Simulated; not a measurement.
**V_O (0) in a 72-atom cell of SnO2 (P4_2/mnm)**

One charge state (0) of a vacancy in SnO2 (P4_2/mnm), run in a cell of 72 host atoms with 1 O taken out.

Calculated with an electronic-structure code; plane-wave PAW DFT, PBEsol; relaxation and single points of a defect supercell.

### 1. The starting structure

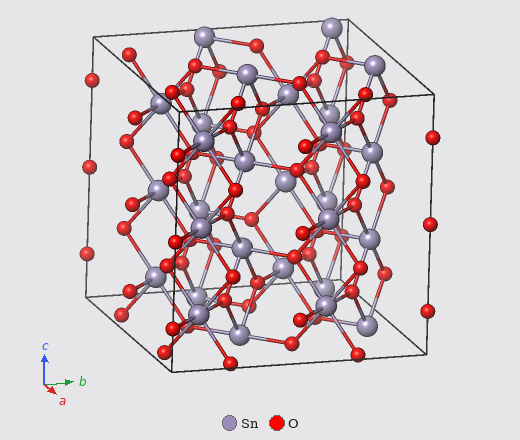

The starting structure, seen slightly off an axis (tin purple, oxygen red). Bonds to atoms that aren't drawn are left out. Some periodic images of atoms are drawn too.

The cell holds 71 atoms: 24 Sn and 47 O. Its edges and angles: a = 9.537 Å, b = 9.538 Å, c = 9.634 Å, α = 90.0°, β = 90.0°, γ = 90.0°. It derives from SnO2 (space group P4_2/mnm). Nearest the centre at fractional (0.403, 0.597, 0.500): Sn25 at 2.07 Å, Sn67 at 2.07 Å, Sn61 at 2.07 Å, O46 at 2.61 Å, O68 at 2.92 Å, O62 at 2.92 Å, O32 at 2.92 Å, O27 at 2.92 Å.

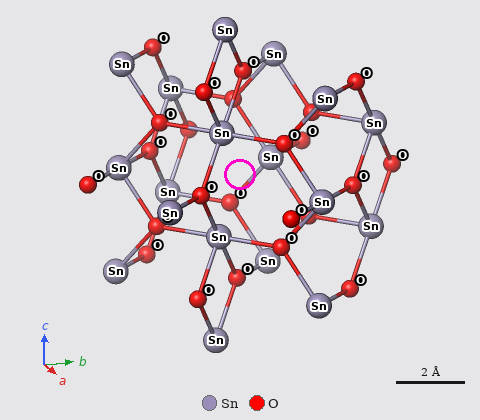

The atoms within 5 Å of the centre. A ring marks the centre wherever it is empty.

Coordinates:

```xyz
71
Lattice="9.5366 0.0000 0.0000 0.0000 9.5379 0.0000 0.0000 0.0000 9.6341" Properties=species:S:1:pos:R:3 pbc="T T T"
Sn    2.3841    2.3845    1.6057
Sn    0.0000    0.0000    0.0000
O     1.4603    1.4609    0.0000
O     3.8444    0.9235    1.6057
O     0.9239    3.8454    1.6057
O     3.3080    3.3080    0.0000
Sn    2.3841    2.3845    4.8171
Sn    0.0000    0.0000    3.2114
O     1.4603    1.4609    3.2114
O     3.8444    0.9235    4.8171
O     0.9239    3.8454    4.8171
O     3.3080    3.3080    3.2114
Sn    2.3841    2.3845    8.0284
Sn    0.0000    0.0000    6.4228
O     1.4603    1.4609    6.4228
O     3.8444    0.9235    8.0284
O     0.9239    3.8454    8.0284
O     3.3080    3.3080    6.4228
Sn    2.3841    7.1534    1.6057
Sn    0.0000    4.7689    0.0000
O     1.4603    6.2299    0.0000
O     3.8444    5.6925    1.6057
O     0.9239    8.6143    1.6057
O     3.3080    8.0770    0.0000
Sn    2.3841    7.1534    4.8171
Sn    0.0000    4.7689    3.2114
O     1.4603    6.2299    3.2114
O     0.9239    8.6143    4.8171
O     3.3080    8.0770    3.2114
Sn    2.3841    7.1534    8.0284
Sn    0.0000    4.7689    6.4228
O     1.4603    6.2299    6.4228
O     3.8444    5.6925    8.0284
O     0.9239    8.6143    8.0284
O     3.3080    8.0770    6.4228
Sn    7.1524    2.3845    1.6057
Sn    4.7683    0.0000    0.0000
O     6.2286    1.4609    0.0000
O     8.6127    0.9235    1.6057
O     5.6921    3.8454    1.6057
O     8.0763    3.3080    0.0000
Sn    7.1524    2.3845    4.8171
Sn    4.7683    0.0000    3.2114
O     6.2286    1.4609    3.2114
O     8.6127    0.9235    4.8171
O     5.6921    3.8454    4.8171
O     8.0763    3.3080    3.2114
Sn    7.1524    2.3845    8.0284
Sn    4.7683    0.0000    6.4228
O     6.2286    1.4609    6.4228
O     8.6127    0.9235    8.0284
O     5.6921    3.8454    8.0284
O     8.0763    3.3080    6.4228
Sn    7.1524    7.1534    1.6057
Sn    4.7683    4.7689    0.0000
O     6.2286    6.2299    0.0000
O     8.6127    5.6925    1.6057
O     5.6921    8.6143    1.6057
O     8.0763    8.0770    0.0000
Sn    7.1524    7.1534    4.8171
Sn    4.7683    4.7689    3.2114
O     6.2286    6.2299    3.2114
O     8.6127    5.6925    4.8171
O     5.6921    8.6143    4.8171
O     8.0763    8.0770    3.2114
Sn    7.1524    7.1534    8.0284
Sn    4.7683    4.7689    6.4228
O     6.2286    6.2299    6.4228
O     8.6127    5.6925    8.0284
O     5.6921    8.6143    8.0284
O     8.0763    8.0770    6.4228
```

The host's dielectric constants go in as inputs: (4.60, 4.60, 4.91) for the electrons alone, (13.48, 13.48, 10.41) with the ions, from a response run on this crystal (DFPT, PBEsol) at that run's own cell.

The cell's shortest repeat is 9.5 Å.

### 2. Relaxation, PBEsol

Each atom starts 0.05 Å or so off its site in a random direction: a symmetric start keeps its symmetry, and would miss off-centre moves and Jahn–Teller distortions. Forces are taken at one point at (¼, ¼, ¼).

File q0.relax/input.yaml:

```yaml
crystal:
  lattice:
    - [4.76829321, 0.0, 0.0]
    - [0.0, 4.76893569, 0.0]
    - [0.0, 0.0, 3.21137958]
  atoms:
    - { symbol: Sn, position: [0.5, 0.5, 0.5] }
    - { symbol: Sn, position: [0.0, 0.0, 0.0] }
    - { symbol: O, position: [0.3062512, 0.30634092, 0.0] }
    - { symbol: O, position: [0.8062512, 0.19365908, 0.5] }
    - { symbol: O, position: [0.1937488, 0.80634092, 0.5] }
    - { symbol: O, position: [0.6937488, 0.69365908, 0.0] }
  supercell: [2, 2, 3]
  defects: [{ vacancy: 27 }]
basis:
  ecutwfc: 420
  xc_grid: 2
hamiltonian:
  xc: pbesol
  pseudopotentials: { kind: paw, paw: { folder: soft_1 }, xc_functional: pbe }
kpoints:
  mp_grid: { grid: [1, 1, 1], shift: [0.25, 0.25, 0.25] }
scf:
  occupations: { method: fixed }
  max_iter: 60
output:
  forces: true
  charged_corrections: { epsilon: [4.6, 4.6, 4.91], static_epsilon: [13.48, 13.48, 10.41] }
relax:
  f_tol: 0.02
  max_steps: 80
  random_displacement: { amplitude: 0.05, seed: 6389 }
checkpoint:
  write: "../q0.relax.run"
  compress: false
  write_wavefunctions: true
  write_every: 100000
```

Started as:

```bash
$ dft run input.yaml --threads 4 --pin off --max-ram 15073MiB --backend cpu --events-out ev --progress --plain --runs-dir out
```

Numbers of over 12 decimals in the logs are rounded to 6 here.

The program printed:

```text
[... repeated set-up lines and file paths are left out, and long positions are rounded to six places ...]
Engine: dft, aarch64-unknown-linux-gnu
Pseudopotentials: kind: paw
Pseudopotential: Sn, paw, valence charge 14, recommended cutoff 420 eV (normal), soft_1/Sn.paw
Pseudopotential: O, paw, valence charge 6, recommended cutoff 420 eV (normal), soft_1/O.paw
Functional definition: PBEsol
  exchange = pbesol_x
  correlation = pbesol_c
Crystal: 71 atoms, lattice volume = 876.309 Å³
Basis set: ecut = 420 eV, 17113 PW (Γ), exchange–correlation on 128×128×144 points (8 copies of the dense FFT grid, shifted against one another)
Bands: 380, of which v1, the nominal top of the filled ones, is band 309 counted from 1 (308 counted from 0)
Symmetry: 1 space group operations
k-points: 1
Non-local potential: Sn, projectors of the file, l = 0: 2, l = 1: 2, l = 2: 2, l = 3: 1
Non-local potential: O, projectors of the file, l = 0: 2, l = 1: 2, l = 2: 1
PAW form: soft (Blöchl's): semilocal exchange-correlation on the pseudo side does not see the compensation charge
PAW frozen core: Sn, regenerated for the run's functional, and the local potential with it (the file was generated under x = pbe(κ = 0.804, μ = 0.219515), c = pbe(β = 0.066725))
PAW frozen core: O, regenerated for the run's functional, and the local potential with it (the file was generated under x = pbe(κ = 0.804, μ = 0.219515), c = pbe(β = 0.066725))
PAW one-centre angular grid: Sn, 590 points (default); XC on 64 Gauss nodes
PAW one-centre angular grid: O, 110 points (default); XC on 64 Gauss nodes
Initial density: superposition of atomic densities (chi_scale 0.1, normalization cell, long waves kept (reshape's long-wave potential 0.25 eV rms))
Initial wavefunctions: pseudopotential atomic-orbital guess
Functional: x = pbesol(κ = 0.804, μ = 0.123457), c = pbesol(β = 0.046)
SCF iter   1: F=—  HF=-169161.553638 eV  |F-HF|=—  |Δ(HF+E_count)|=         —  Δρ=6.75e-2  dr2=2.98e1  ethr=3.10e-3  ⟨swp⟩=4.0  Hψ=1220  notcnv=0  defer=68
preconditioner: auto → Resta (q_TF=auto, 2.574 Å⁻¹)  ε∞=3.5  [insulator: Δε(μ)=1.642 eV  Ē_g=19.731 eV  n_scr=250 (ndim 8)  ℏωp=31.2 eV  f_vac=0.000  ε∞_Penn≈3.5]
SCF iter   2: F=—  HF=-169155.795453 eV  |F-HF|=—  |Δ(HF+E_count)|=    5.76e0  Δρ=3.43e-2  dr2=5.46e0  ethr=3.10e-3  ⟨swp⟩=3.0  Hψ=724  notcnv=0  defer=68
SCF iter   3: F=—  HF=-169155.057285 eV  |F-HF|=—  |Δ(HF+E_count)|=   7.38e-1  Δρ=1.02e-2  dr2=8.72e-1  ethr=8.83e-4  ⟨swp⟩=3.0  Hψ=628  notcnv=0  defer=68
SCF iter   4: F=—  HF=-169154.967514 eV  |F-HF|=—  |Δ(HF+E_count)|=   8.98e-2  Δρ=2.33e-3  dr2=3.62e-2  ethr=1.41e-4  ⟨swp⟩=2.0  Hψ=474  notcnv=0  defer=69
SCF iter   5: F=—  HF=-169154.986710 eV  |F-HF|=—  |Δ(HF+E_count)|=   1.92e-2  Δρ=1.22e-3  dr2=1.07e-2  ethr=5.86e-6  ⟨swp⟩=2.0  Hψ=465  notcnv=0  defer=69
SCF iter   6: F=—  HF=-169154.987797 eV  |F-HF|=—  |Δ(HF+E_count)|=   1.09e-3  Δρ=5.44e-4  dr2=2.17e-3  ethr=1.73e-6  ⟨swp⟩=2.0  Hψ=493  notcnv=0  defer=69
SCF iter   7: F=—  HF=-169154.989637 eV  |F-HF|=—  |Δ(HF+E_count)|=   1.84e-3  Δρ=1.58e-4  dr2=2.00e-4  ethr=3.50e-7  ⟨swp⟩=2.0  Hψ=435  notcnv=0  defer=65
SCF iter   8: F=—  HF=-169154.989697 eV  |F-HF|=—  |Δ(HF+E_count)|=   5.96e-5  Δρ=6.98e-5  dr2=3.71e-5  ethr=3.24e-8  ⟨swp⟩=2.0  Hψ=503  notcnv=0  defer=67
SCF iter   9: F=-169154.989698 eV  HF=-169154.989697 eV  |F-HF|=6.58e-7  |Δ(HF+E_count)|=   6.51e-7  Δρ=1.37e-5  dr2=1.58e-6  ethr=1.62e-9  ⟨swp⟩=4.0  Hψ=1144  notcnv=0
SCF 1 converged in 9 iterations: F = -169154.989698 eV  dr2 = 1.58e-6
  greatest PAW one-centre occupation: 0.997 electrons in one spin orbital (limit 2), on the Sn atom at site 13 (counted from 0), in its partial waves of l = 2
relax step   1: F+E_penalty+E_count = -169154.98969810 eV  Δ(F+E_penalty+E_count) = +0.000e0 eV  max|allowed force component| = 2.053e0 eV/Å  Δτ_max = 0.0000 Å  (9 SCF iters, dr2 threshold 1.00e-5 eV, accepted)
[... the SCF cycles and remarks between the steps are left out from here to the last step ...]
relax step   2: F+E_penalty+E_count = -169156.31657324 eV  Δ(F+E_penalty+E_count) = -1.327e0 eV  max|allowed force component| = 7.268e-1 eV/Å  Δτ_max = 0.0822 Å  (6 SCF iters, dr2 threshold 1.00e-4 eV, accepted)
relax step   3: F+E_penalty+E_count = -169156.56470079 eV  Δ(F+E_penalty+E_count) = -2.481e-1 eV  max|allowed force component| = 4.305e-2 eV/Å  Δτ_max = 0.0503 Å  (6 SCF iters, dr2 threshold 3.30e-5 eV, accepted)
relax step   4: F+E_penalty+E_count = -169156.56611971 eV  Δ(F+E_penalty+E_count) = -1.419e-3 eV  max|allowed force component| = 2.388e-2 eV/Å  Δτ_max = 0.0053 Å  (7 SCF iters, accepted)
relax step   5: F+E_penalty+E_count = -169156.56616498 eV  Δ(F+E_penalty+E_count) = -4.527e-5 eV  max|allowed force component| = 2.331e-2 eV/Å  Δτ_max = 0.0085 Å  (7 SCF iters, accepted)
SCF iter   1: F=—  HF=-169156.565686 eV  |F-HF|=—  |Δ(HF+E_count)|=         —  Δρ=5.90e-4  dr2=1.12e-3  ethr=1.45e-6  ⟨swp⟩=6.0  Hψ=1039  notcnv=0  defer=69
SCF iter   2: F=—  HF=-169156.565512 eV  |F-HF|=—  |Δ(HF+E_count)|=   1.74e-4  Δρ=2.93e-4  dr2=2.69e-4  ethr=1.81e-7  ⟨swp⟩=2.0  Hψ=435  notcnv=0  defer=69
SCF iter   3: F=—  HF=-169156.565496 eV  |F-HF|=—  |Δ(HF+E_count)|=   1.61e-5  Δρ=9.62e-5  dr2=6.78e-5  ethr=4.35e-8  ⟨swp⟩=2.0  Hψ=623  notcnv=0  defer=64
SCF iter   4: F=—  HF=-169156.566388 eV  |F-HF|=—  |Δ(HF+E_count)|=   8.93e-4  Δρ=3.04e-5  dr2=8.17e-6  ethr=1.10e-8  ⟨swp⟩=2.0  Hψ=493  notcnv=0  defer=64
SCF iter   5: F=—  HF=-169156.566388 eV  |F-HF|=—  |Δ(HF+E_count)|=   6.49e-7  Δρ=1.01e-5  dr2=8.60e-7  ethr=1.32e-9  ⟨swp⟩=2.0  Hψ=488  notcnv=0  defer=64
SCF iter   6: F=—  HF=-169156.566388 eV  |F-HF|=—  |Δ(HF+E_count)|=   1.55e-8  Δρ=4.93e-6  dr2=1.68e-7  ethr=1.39e-10  ⟨swp⟩=2.0  Hψ=496  notcnv=0  defer=64
SCF iter   7: F=-169156.566388 eV  HF=-169156.566388 eV  |F-HF|=5.85e-9  |Δ(HF+E_count)|=   3.24e-8  Δρ=1.58e-6  dr2=2.09e-8  ethr=1.62e-11  ⟨swp⟩=4.0  Hψ=1140  notcnv=0
SCF 6 converged in 7 iterations: F = -169156.566388 eV  dr2 = 2.09e-8
relax step   6: F+E_penalty+E_count = -169156.56638785 eV  Δ(F+E_penalty+E_count) = -2.229e-4 eV  max|allowed force component| = 1.970e-2 eV/Å  Δτ_max = 0.0089 Å  (7 SCF iters, accepted)
NSCF: frozen V_eff on 1 k-points
the band table was solved once a step of the walk had ended and its energy, with any forces and stress, was formed, with the checks that follow a solve (1659 applications of the Hamiltonian). They found nothing against the state; [...]
SCF converged after 7 iterations
Free energy (F): -169156.566388 eV
Harris-Foulkes:  -169156.566388 eV  (|F-HF|=5.85e-9)
Internal energy: -169156.566388 eV  (E = F + TS)
E sigma→0 (E₀):  -169156.566388 eV
Fermi energy:    10.049905 eV
--- Per-component energies (eV) ---
  E_band       = -1659.176350
  E_kinetic    = 12011.375970
  E_local      = -38547.010527  (includes V_loc(G=0)·N_el)
  E_nonlocal   = 6018.393728
  E_hartree    = 17488.313361
  E_xc         = -6292.325708
  E_vxc        = -6173.214850  (∫ρ·V_xc dr)
  E_paw        = -110589.350563  (= ΣΔE_a)
  E_vpaw       = -9945.394125  (= ΣTr[D̂ρ^β])
  E_aug_tail   = 0.045946  (compensation charges beyond the density's cutoff)
  E_ewald      = -49254.503275
  E_core_change = 8.494681  (= ΣΔE_core)
  E_smearing   = -0.000000  (= −TS)
  E_closure    = -0.000000  (closes the sum)
  Σ components = -169156.566388   (vs F -169156.566388, Δ=0.00e0)
--- Forces (eV/Å), atoms counted from 1 ---
  atom   1  Sn     0.00060968    -0.00709289     0.00421724
  atom   2  Sn     0.00031572    -0.00231240     0.00372127
  [... 9 atoms left out ...]
  atom  12  O      0.00204130     0.00272790     0.00736933
  [... 5 atoms left out ...]
  atom  18  O     -0.00139457     0.00535595     0.00427807
  [... 6 atoms left out ...]
  atom  25  Sn     0.00185318     0.00213877    -0.00580300
  [... 1 atom left out ...]
  atom  27  O      0.00610578    -0.00250736     0.00060038
  [... 4 atoms left out ...]
  atom  32  O      0.00064608     0.00283072     0.00001859
  [... 13 atoms left out ...]
  atom  46  O     -0.00055103     0.01562780     0.00581951
  [... 14 atoms left out ...]
  atom  61  Sn    -0.00471551    -0.00673326     0.01970097
  atom  62  O     -0.00701249    -0.00865458    -0.00348926
  [... 4 atoms left out ...]
  atom  67  Sn     0.01031482     0.00099114    -0.01662586
  atom  68  O      0.00010289     0.00269446    -0.00218162
  [... 3 atoms left out ...]
  max |Σ_I F_I| component: 6.35e-5 eV/Å
--- Band table (eV) ---
  k-point 0: bands = ["-11.8790", "-11.8377", "-11.8337", "-11.8145", [... 372 left out ...] "19.6392", "19.6990", "19.7677", "19.8242"]
--- Relaxed structure (6 steps of the walk, 6 accepted, 0 SCFs on fresh bases) ---
  F+E_penalty+E_count = -169156.56638785 eV   max|allowed force component| = 1.970e-2 eV/Å
  atoms:
    - { symbol: Sn, position: [0.249649, 0.249464, 0.167368] }
    - { symbol: Sn, position: [0.000465, -0.000883, 0.000709] }
    [... 9 atoms left out ...]
    - { symbol: O, position: [0.344120, 0.347277, 0.335572] }
    [... 5 atoms left out ...]
    - { symbol: O, position: [0.343955, 0.347874, 0.665921] }
    [... 6 atoms left out ...]
    - { symbol: Sn, position: [0.249286, 0.750197, 0.500790] }
    [... 1 atom left out ...]
    - { symbol: O, position: [0.157144, 0.648645, 0.334647] }
    [... 4 atoms left out ...]
    - { symbol: O, position: [0.157888, 0.647789, 0.666501] }
    [... 13 atoms left out ...]
    - { symbol: O, position: [0.597137, 0.401948, 0.500678] }
    [... 14 atoms left out ...]
    - { symbol: Sn, position: [0.497879, 0.501539, 0.335746] }
    - { symbol: O, position: [0.651550, 0.655756, 0.335532] }
    [... 4 atoms left out ...]
    - { symbol: Sn, position: [0.497716, 0.501934, 0.665533] }
    - { symbol: O, position: [0.652278, 0.655357, 0.665810] }
    [... 3 atoms left out ...]
```

It took 95 s on 4 threads of Arm Neoverse V2, shared host; peak memory 2 GiB.

Step by step:

| step | energy less that of the first step (eV) | largest force component (eV/Å) |
| --- | --- | --- |
| 1 | 0.0000 | 2.0528 |
| 2 | -1.3269 | 0.7268 |
| 3 | -1.5750 | 0.0431 |
| 4 | -1.5764 | 0.0239 |
| 5 | -1.5765 | 0.0233 |
| 6 | -1.5767 | 0.0197 |

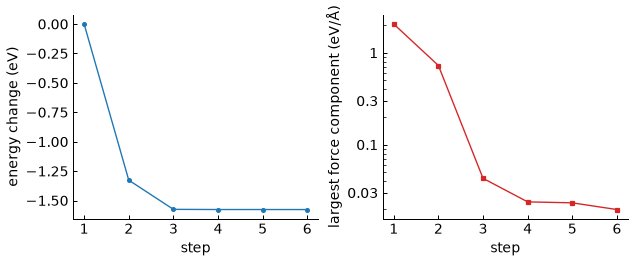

Energy and largest force along the relaxation.

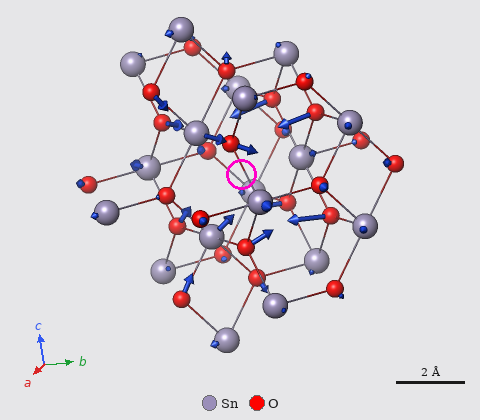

Displacements in the relaxation from the typed sites near the centre, exaggerated, the mean shift taken out; the longest in the cell stands for 0.06 Å. A ring marks the centre wherever it is empty.

The atoms that moved most (Å, from the sites as typed, ahead of the random displacement, the mean shift of all atoms taken out):

| atom | dx | dy | dz | length |
| --- | --- | --- | --- | --- |
| O32 | 0.044 | -0.045 | -0.009 | 0.064 |
| O29 | 0.044 | -0.044 | 0.009 | 0.063 |
| O35 | 0.039 | -0.039 | -0.005 | 0.056 |
| O27 | 0.037 | -0.037 | 0.006 | 0.053 |
| Sn67 | -0.023 | 0.024 | -0.018 | 0.038 |
| O62 | -0.017 | 0.031 | 0.014 | 0.038 |
| O18 | -0.029 | 0.016 | -0.014 | 0.036 |
| Sn61 | -0.022 | 0.021 | 0.016 | 0.034 |

The largest force component ends at 0.0197 eV/Å, within the tolerance of 0.02 eV/Å. The energy fell by 1.58 eV, counted from the randomly displaced start.

Neighbours of the ideal centre at the end:

| atom | distance (Å) |
| --- | --- |
| Sn61 | 2.036 |
| Sn67 | 2.044 |
| Sn25 | 2.072 |
| O46 | 2.623 |
| O29 | 2.866 |
| O32 | 2.877 |
| O27 | 2.878 |
| O35 | 2.881 |
| O62 | 2.905 |
| O12 | 2.914 |
| O68 | 2.917 |
| O18 | 2.918 |

[end of part 1 of 2]

[Logs are printed without paths, hosts, clocks, repeated set-up lines and the standing remarks that a program may print on its own settings, such as how far it seeks lower states.]

[Hosts, paths, dates, database ids (printed as entryN), source tags and the programs' standing remarks are cut or masked in the printed files.]

[A defect's name tells the site on which it was built; relaxed atoms can leave that site.]

[For some hosts the program warned that the k-mesh of the response run may be too coarse for force constants and the static dielectric constant; such warnings are not shown here.]
